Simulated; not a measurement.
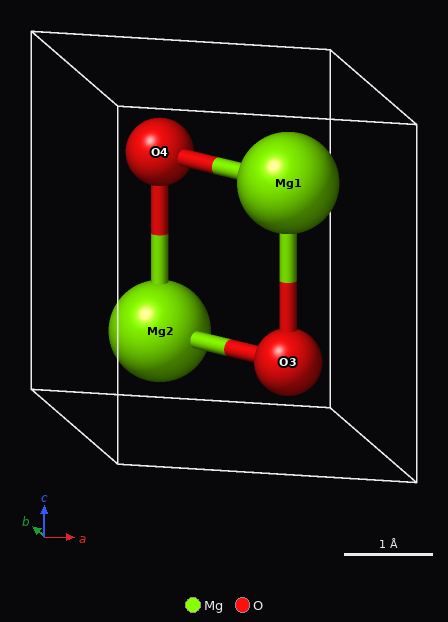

**Figure 1.** The starting structure (ball-and-stick view of the cell of the calculation, seen slightly off an axis; atoms are numbered from 1 in the order of the input).

# Geometry relaxation, with input and output: MgO (part 1 of 2)

- system: MgO (P6₃/mmc, 4 atoms in the cell)
- method: DFT PBE, scalar-relativistic, plane waves, PAW, no spin polarisation

The structure derives from a Materials Project entry. It belongs to a series of runs on one base structure; here: relaxed at 5 GPa. Figures and captions count atoms from 1; the log counts them from 0 in places.

### The input
```yaml
crystal:
  lattice:
    - [3.5207217159, 0.0, 0.0]
    - [-1.760360858, 3.0490344456, 0.0]
    - [0.0, 0.0, 4.2382702817]
  atoms:
    - { symbol: Mg, position: [0.6666666667, 0.3333333333, 0.75] }
    - { symbol: Mg, position: [0.3333333333, 0.6666666667, 0.25] }
    - { symbol: O, position: [0.6666666667, 0.3333333333, 0.25] }
    - { symbol: O, position: [0.3333333333, 0.6666666667, 0.75] }
basis:
  ecutwfc: 420
kpoints:
  mp_grid: { grid: [6, 6, 6] }
hamiltonian:
  xc: pbe
scf:
  occupations: { method: fixed }
output:
  forces: true
  stress: true
  eigenvalues: true
relax:
  adjacent_minimum: "off"
  f_tol: 0.001
  max_steps: 60
  cell: { stress_tol: 0.02, p_target: 5.0 }
```

Launched with:
```bash
dft run input.yaml --threads 1 --pin off --max-ram 3072MiB --backend cpu --events-out ev --progress --plain --runs-dir out
```

### Log
```
Engine: dft, x86_64-unknown-linux-gnu
Pseudopotentials: kind: paw
Pseudopotential: Mg, paw, valence charge 10, recommended cutoff 420 eV (normal), Mg.paw
Pseudopotential: O, paw, valence charge 6, recommended cutoff 420 eV (normal), O.paw
Functional definition: PBE
  parameter kappa = 0.804
  parameter beta = 0.06672455060314922
  exchange = pbe_x(kappa = kappa, mu = beta*pi^2/3)
  correlation = pbe_c(beta = beta)
Crystal: 4 atoms, lattice volume = 45.497 Å³
Basis set: ecut = 420 eV, 909 PW (Γ), exchange–correlation on 48×48×60 points (8 copies of the dense FFT grid, shifted against one another)
Bands: 20, of which v1, the nominal top of the filled ones, is band 16 counted from 1 (15 counted from 0)
Symmetry: 24 space group operations
Space group: P63/mmc (ITA 194), of the structure as read, at distance tolerance 3.6e-5 Å
k-points: 28 of 216
Non-local potential: Mg, projectors of the file, l = 0: 3, l = 1: 2, l = 2: 1
Non-local potential: O, projectors of the file, l = 0: 2, l = 1: 2, l = 2: 1
PAW form: soft (Blöchl's): semilocal exchange-correlation on the pseudo side does not see the compensation charge
PAW one-centre angular grid: Mg, 110 points (default); XC on 64 Gauss nodes
PAW one-centre angular grid: O, 110 points (default); XC on 64 Gauss nodes
Initial density: superposition of atomic densities (neutral atoms: chi_scale 0, normalization atom), corrected by the library's trained network
Initial wavefunctions: pseudopotential atomic-orbital guess
Functional: x = pbe(κ = 0.804, μ = 0.2195149727645171), c = pbe(β = 0.06672455060314922)
SCF iter   1: F=—  HF=-4988.138843 eV  |F-HF|=—  |Δ(HF+E_count)|=         —  Δρ=1.15e-3  dr2=2.78e-4  ethr=1.77e-3  ⟨swp⟩=4.7  Hψ=2306  notcnv=0  defer=51
preconditioner: auto → Resta (q_TF=auto, 2.573 Å⁻¹)  ε∞=3.2  [insulator: Δε(μ)=3.271 eV  Ē_g=14.727 eV  n_scr=20 (ndim 8)  ℏωp=22.0 eV  f_vac=0.063  ε∞_Penn≈3.2]
SCF iter   2: F=—  HF=-4988.138676 eV  |F-HF|=—  |Δ(HF+E_count)|=   1.67e-4  Δρ=5.72e-4  dr2=7.37e-5  ethr=8.67e-7  ⟨swp⟩=2.2  Hψ=1293  notcnv=0  defer=56
SCF iter   3: F=—  HF=-4988.139308 eV  |F-HF|=—  |Δ(HF+E_count)|=   6.32e-4  Δρ=2.77e-4  dr2=2.25e-5  ethr=2.30e-7  ⟨swp⟩=3.0  Hψ=1064  notcnv=0  defer=56
SCF iter   4: F=—  HF=-4988.139342 eV  |F-HF|=—  |Δ(HF+E_count)|=   3.44e-5  Δρ=5.43e-5  dr2=9.42e-7  ethr=7.04e-8  ⟨swp⟩=2.4  Hψ=920  notcnv=0  defer=56
SCF iter   5: F=—  HF=-4988.139343 eV  |F-HF|=—  |Δ(HF+E_count)|=   1.47e-7  Δρ=3.31e-5  dr2=3.36e-7  ethr=2.94e-9  ⟨swp⟩=2.0  Hψ=957  notcnv=0  defer=56
SCF iter   6: F=-4988.139343 eV  HF=-4988.139343 eV  |F-HF|=1.76e-8  |Δ(HF+E_count)|=   5.57e-8  Δρ=4.50e-6  dr2=9.63e-9  ethr=3.13e-10  ⟨swp⟩=6.3  Hψ=2723  notcnv=0
SCF 1 converged in 6 iterations: F = -4988.139343 eV  dr2 = 9.63e-9
  greatest PAW one-centre occupation: 1.000 electrons in one spin orbital (limit 2), on the Mg atom at site 1 (counted from 0), in its partial waves of l = 0
relax step   1: F+E_penalty+E_count = -4988.13934269 eV  Δ(F+E_penalty+E_count) = +0.000e0 eV  max|allowed force component| = 9.281e-17 eV/Å  Δτ_max = 0.0000 Å  P = +0.001 GPa  Ω = 45.497 Å³  (6 SCF iters, dr2 threshold 1.00e-7 eV, accepted)
Crystal: 4 atoms, lattice volume = 44.714 Å³
Basis set: ecut = 420 eV, 885 PW (Γ), exchange–correlation on 48×48×60 points (8 copies of the dense FFT grid, shifted against one another)
Initial density: handed on by an earlier stage of this run
Initial wavefunctions: those handed on with the density
iter 1 solved again at ethr=4.83e-6 eV; its pass at ethr=3.10e-3 eV (dr2=1.54e-3 eV) is discarded
SCF iter   1: F=—  HF=-4988.136039 eV  |F-HF|=—  |Δ(HF+E_count)|=         —  Δρ=1.91e-3  dr2=1.62e-3  ethr=4.83e-6  ⟨swp⟩=1.0  Hψ=2687  notcnv=0  defer=55
preconditioner: auto → Resta (q_TF=auto, 2.580 Å⁻¹)  ε∞=3.2  [insulator: Δε(μ)=3.380 eV  Ē_g=14.891 eV  n_scr=20 (ndim 8)  ℏωp=22.2 eV  f_vac=0.057  ε∞_Penn≈3.2]
SCF iter   2: F=—  HF=-4988.135632 eV  |F-HF|=—  |Δ(HF+E_count)|=   4.07e-4  Δρ=5.97e-4  dr2=1.80e-4  ethr=4.83e-6  ⟨swp⟩=2.0  Hψ=804  notcnv=0  defer=56
SCF iter   3: F=—  HF=-4988.136130 eV  |F-HF|=—  |Δ(HF+E_count)|=   4.98e-4  Δρ=3.38e-4  dr2=7.91e-5  ethr=5.64e-7  ⟨swp⟩=2.1  Hψ=765  notcnv=0  defer=32
SCF iter   4: F=—  HF=-4988.136148 eV  |F-HF|=—  |Δ(HF+E_count)|=   1.82e-5  Δρ=6.21e-5  dr2=2.40e-6  ethr=2.47e-7  ⟨swp⟩=2.1  Hψ=710  notcnv=0  defer=56
SCF iter   5: F=-4988.136151 eV  HF=-4988.136151 eV  |F-HF|=2.62e-7  |Δ(HF+E_count)|=   2.75e-6  Δρ=1.79e-5  dr2=1.15e-7  ethr=1.25e-9  ⟨swp⟩=6.6  Hψ=2494  notcnv=0
SCF 2 converged in 5 iterations: F = -4988.136151 eV  dr2 = 1.15e-7
relax step   2: F+E_penalty+E_count = -4988.13615103 eV  Δ(F+E_penalty+E_count) = +3.192e-3 eV  max|allowed force component| = 4.163e-17 eV/Å  Δτ_max = 0.0000 Å  P = +2.331 GPa  Ω = 44.714 Å³  energy of the carried Pulay correction = +2.424e-3 eV  (5 SCF iters, dr2 threshold 4.00e-7 eV, accepted)
Crystal: 4 atoms, lattice volume = 43.848 Å³
Basis set: ecut = 420 eV, 825 PW (Γ), exchange–correlation on 48×48×60 points (8 copies of the dense FFT grid, shifted against one another)
iter 1 solved again at ethr=6.40e-6 eV; its pass at ethr=3.10e-3 eV (dr2=2.05e-3 eV) is discarded
SCF iter   1: F=—  HF=-4988.118920 eV  |F-HF|=—  |Δ(HF+E_count)|=         —  Δρ=2.23e-3  dr2=2.16e-3  ethr=6.40e-6  ⟨swp⟩=1.0  Hψ=2699  notcnv=0  defer=55
preconditioner: auto → Resta (q_TF=auto, 2.589 Å⁻¹)  ε∞=3.2  [insulator: Δε(μ)=3.481 eV  Ē_g=15.069 eV  n_scr=20 (ndim 8)  ℏωp=22.4 eV  f_vac=0.051  ε∞_Penn≈3.2]
SCF iter   2: F=—  HF=-4988.118375 eV  |F-HF|=—  |Δ(HF+E_count)|=   5.45e-4  Δρ=6.76e-4  dr2=2.26e-4  ethr=6.40e-6  ⟨swp⟩=2.0  Hψ=807  notcnv=0  defer=56
SCF iter   3: F=—  HF=-4988.118832 eV  |F-HF|=—  |Δ(HF+E_count)|=   4.57e-4  Δρ=3.82e-4  dr2=9.84e-5  ethr=7.08e-7  ⟨swp⟩=2.2  Hψ=773  notcnv=0  defer=46
SCF iter   4: F=—  HF=-4988.118856 eV  |F-HF|=—  |Δ(HF+E_count)|=   2.44e-5  Δρ=7.11e-5  dr2=3.14e-6  ethr=3.08e-7  ⟨swp⟩=2.0  Hψ=714  notcnv=0  defer=56
SCF iter   5: F=-4988.118860 eV  HF=-4988.118860 eV  |F-HF|=3.15e-7  |Δ(HF+E_count)|=   3.54e-6  Δρ=2.01e-5  dr2=1.43e-7  ethr=1.25e-9  ⟨swp⟩=6.9  Hψ=2534  notcnv=0
SCF 3 converged in 5 iterations: F = -4988.118860 eV  dr2 = 1.43e-7
relax step   3: F+E_penalty+E_count = -4988.11886028 eV  Δ(F+E_penalty+E_count) = +1.729e-2 eV  max|allowed force component| = 3.715e-17 eV/Å  Δτ_max = 0.0000 Å  P = +5.129 GPa  Ω = 43.848 Å³  energy of the carried Pulay correction = +5.152e-3 eV  (5 SCF iters, dr2 threshold 4.00e-7 eV, accepted)
Crystal: 4 atoms, lattice volume = 43.887 Å³
iter 1 solved again at ethr=1.77e-8 eV; its pass at ethr=3.10e-3 eV (dr2=5.65e-6 eV) is discarded
SCF iter   1: F=—  HF=-4988.119504 eV  |F-HF|=—  |Δ(HF+E_count)|=         —  Δρ=1.10e-4  dr2=4.75e-6  ethr=1.77e-8  ⟨swp⟩=2.0  Hψ=2422  notcnv=0
preconditioner: auto → Resta (q_TF=auto, 2.588 Å⁻¹)  ε∞=3.2  [insulator: Δε(μ)=3.459 eV  Ē_g=15.050 eV  n_scr=20 (ndim 8)  ℏωp=22.4 eV  f_vac=0.059  ε∞_Penn≈3.2]
SCF iter   2: F=—  HF=-4988.119962 eV  |F-HF|=—  |Δ(HF+E_count)|=   4.58e-4  Δρ=3.41e-5  dr2=3.42e-7  ethr=1.48e-8  ⟨swp⟩=2.0  Hψ=1008  notcnv=0
SCF iter   3: F=—  HF=-4988.119962 eV  |F-HF|=—  |Δ(HF+E_count)|=   1.26e-8  Δρ=1.77e-5  dr2=1.24e-7  ethr=2.46e-10  ⟨swp⟩=5.9  Hψ=2323  notcnv=0
SCF iter   4: F=-4988.119962 eV  HF=-4988.119962 eV  |F-HF|=7.05e-10  |Δ(HF+E_count)|=   1.11e-8  Δρ=3.12e-6  dr2=3.56e-9  ethr=2.46e-10  ⟨swp⟩=4.7  Hψ=2110  notcnv=0
SCF 4 converged in 4 iterations: F = -4988.119962 eV  dr2 = 3.56e-9
relax step   4: F+E_penalty+E_count = -4988.11996160 eV  Δ(F+E_penalty+E_count) = -1.101e-3 eV  max|allowed force component| = 1.434e-16 eV/Å  Δτ_max = 0.0000 Å  P = +4.996 GPa  Ω = 43.887 Å³  energy of the carried Pulay correction = +5.029e-3 eV  (4 SCF iters, dr2 threshold 7.88e-8 eV, accepted)
Crystal: 4 atoms, lattice volume = 43.886 Å³
iter 1 solved again at ethr=2.80e-10 eV; its pass at ethr=3.10e-3 eV (dr2=8.95e-8 eV) is discarded
SCF iter   1: F=—  HF=-4988.119461 eV  |F-HF|=—  |Δ(HF+E_count)|=         —  Δρ=2.72e-5  dr2=1.68e-7  ethr=2.80e-10  ⟨swp⟩=2.1  Hψ=2667  notcnv=0
preconditioner: auto → Resta (q_TF=auto, 2.588 Å⁻¹)  ε∞=3.2  [insulator: Δε(μ)=3.460 eV  Ē_g=15.051 eV  n_scr=20 (ndim 8)  ℏωp=22.4 eV  f_vac=0.059  ε∞_Penn≈3.2]
SCF iter   2: F=—  HF=-4988.119920 eV  |F-HF|=—  |Δ(HF+E_count)|=   4.59e-4  Δρ=1.37e-5  dr2=4.54e-8  ethr=2.80e-10  ⟨swp⟩=3.4  Hψ=1287  notcnv=0
SCF iter   3: F=—  HF=-4988.119920 eV  |F-HF|=—  |Δ(HF+E_count)|=   6.92e-9  Δρ=6.82e-6  dr2=1.26e-8  ethr=1.42e-10  ⟨swp⟩=2.5  Hψ=1023  notcnv=0
SCF iter   4: F=—  HF=-4988.119920 eV  |F-HF|=—  |Δ(HF+E_count)|=  9.31e-10  Δρ=2.52e-6  dr2=2.10e-9  ethr=3.93e-11  ⟨swp⟩=3.0  Hψ=1031  notcnv=0
SCF iter   5: F=-4988.119920 eV  HF=-4988.119920 eV  |F-HF|=1.23e-10  |Δ(HF+E_count)|=  5.66e-10  Δρ=1.36e-6  dr2=2.89e-10  ethr=3.74e-12  ⟨swp⟩=5.9  Hψ=2277  notcnv=0
SCF 5 converged in 5 iterations: F = -4988.119920 eV  dr2 = 2.89e-10
relax step   5: F+E_penalty+E_count = -4988.11991971 eV  Δ(F+E_penalty+E_count) = +4.189e-5 eV  max|allowed force component| = 9.266e-17 eV/Å  Δτ_max = 0.0000 Å  P = +5.000 GPa  Ω = 43.886 Å³  energy of the carried Pulay correction = +5.033e-3 eV  (5 SCF iters, dr2 threshold 1.20e-9 eV, accepted)
Initial wavefunctions: pseudopotential atomic-orbital guess (no wavefunctions were taken with the density)
iter 1 solved again at ethr=2.25e-8 eV; its pass at ethr=3.10e-3 eV (dr2=7.20e-6 eV) is discarded
SCF iter   1: F=—  HF=-4988.115396 eV  |F-HF|=—  |Δ(HF+E_count)|=         —  Δρ=2.49e-4  dr2=3.81e-6  ethr=2.25e-8  ⟨swp⟩=3.1  Hψ=3808  notcnv=0  defer=56
preconditioner: auto → Resta (q_TF=auto, 2.588 Å⁻¹)  ε∞=3.2  [insulator: Δε(μ)=3.459 eV  Ē_g=15.051 eV  n_scr=20 (ndim 8)  ℏωp=22.4 eV  f_vac=0.059  ε∞_Penn≈3.2]
SCF iter   2: F=—  HF=-4988.115865 eV  |F-HF|=—  |Δ(HF+E_count)|=   4.69e-4  Δρ=1.19e-4  dr2=9.74e-7  ethr=1.19e-8  ⟨swp⟩=2.0  Hψ=1008  notcnv=0  defer=52
SCF iter   3: F=—  HF=-4988.115869 eV  |F-HF|=—  |Δ(HF+E_count)|=   4.27e-6  Δρ=3.80e-5  dr2=8.14e-8  ethr=3.04e-9  ⟨swp⟩=2.0  Hψ=727  notcnv=0  defer=22
SCF iter   4: F=—  HF=-4988.115869 eV  |F-HF|=—  |Δ(HF+E_count)|=   2.31e-7  Δρ=2.30e-6  dr2=5.48e-10  ethr=2.55e-10  ⟨swp⟩=2.0  Hψ=784  notcnv=0  defer=22
SCF iter   5: F=—  HF=-4988.115869 eV  |F-HF|=—  |Δ(HF+E_count)|=  9.43e-10  Δρ=7.49e-7  dr2=1.22e-10  ethr=1.71e-12  ⟨swp⟩=2.0  Hψ=1008  notcnv=0  defer=22
SCF iter   6: F=—  HF=-4988.115869 eV  |F-HF|=—  |Δ(HF+E_count)|=  1.63e-10  Δρ=1.75e-7  dr2=1.05e-11  ethr=1.00e-12  ⟨swp⟩=2.2  Hψ=776  notcnv=0  defer=22
SCF iter   7: F=-4988.115869 eV  HF=-4988.115869 eV  |F-HF|=9.09e-13  |Δ(HF+E_count)|=  1.00e-11  Δρ=2.89e-8  dr2=5.50e-13  ethr=1.00e-12  ⟨swp⟩=7.0  Hψ=2767  notcnv=0
SCF 6 converged in 7 iterations: F = -4988.115869 eV  dr2 = 5.50e-13
relax step   6: F+E_penalty+E_count = -4988.11586950 eV  Δ(F+E_penalty+E_count) = +4.050e-3 eV  max|allowed force component| = 1.200e-16 eV/Å  Δτ_max = 0.0000 Å  P = +4.813 GPa  Ω = 43.886 Å³  stress off target by 1.87e-1 GPa  SCF on the basis re-selected at this cell (its energy is not comparable with the rows above)  (7 SCF iters)
basis re-selected at this cell: Δ(F+E_penalty+E_count) = +4.050e-3 eV, ΔP = -0.187 GPa vs the last step (what re-selecting the basis moved, of the pressure what is left beyond the Pulay correction that the steps carried, after the strain that the cell walked since its last selection, with what the two solves' SCF thresholds leave and, on support functions, any second-order correction that the steps lacked; it is no measure of the basis error at this ecutwfc). This SCF's stress stands 1.87e-1 GPa from its target on what of the cell is left free (relax.cell.stress_tol is 2.00e-2 GPa) and its largest allowed force component is 1.20e-16 eV/Å (relax.f_tol is 1.00e-3 eV/Å): not within both, so this SCF does not close the relaxation
Crystal: 4 atoms, lattice volume = 43.831 Å³
iter 1 solved again at ethr=3.36e-8 eV; its pass at ethr=3.10e-3 eV (dr2=1.07e-5 eV) is discarded
SCF iter   1: F=—  HF=-4988.113913 eV  |F-HF|=—  |Δ(HF+E_count)|=         —  Δρ=1.49e-4  dr2=9.23e-6  ethr=3.36e-8  ⟨swp⟩=2.4  Hψ=2505  notcnv=0
preconditioner: auto → Resta (q_TF=auto, 2.589 Å⁻¹)  ε∞=3.2  [insulator: Δε(μ)=3.466 eV  Ē_g=15.063 eV  n_scr=20 (ndim 8)  ℏωp=22.4 eV  f_vac=0.058  ε∞_Penn≈3.2]
SCF iter   2: F=—  HF=-4988.114373 eV  |F-HF|=—  |Δ(HF+E_count)|=   4.60e-4  Δρ=4.65e-5  dr2=9.78e-7  ethr=2.89e-8  ⟨swp⟩=2.0  Hψ=1008  notcnv=0
SCF iter   3: F=—  HF=-4988.114373 eV  |F-HF|=—  |Δ(HF+E_count)|=   3.09e-8  Δρ=2.60e-5  dr2=4.33e-7  ethr=3.06e-9  ⟨swp⟩=2.0  Hψ=930  notcnv=0
SCF iter   4: F=-4988.114373 eV  HF=-4988.114373 eV  |F-HF|=1.62e-8  |Δ(HF+E_count)|=   1.04e-7  Δρ=5.04e-6  dr2=1.81e-8  ethr=2.72e-10  ⟨swp⟩=4.7  Hψ=2458  notcnv=0
SCF 7 converged in 4 iterations: F = -4988.114373 eV  dr2 = 1.81e-8
```

Time and hardware: the PBE cell relaxation behind this (4 atoms in its input) needed 8.4 s on one thread of Intel Xeon Platinum 8488C (Sapphire Rapids), with a peak memory of 0.35 GiB. The host was shared, and the program was a development build.
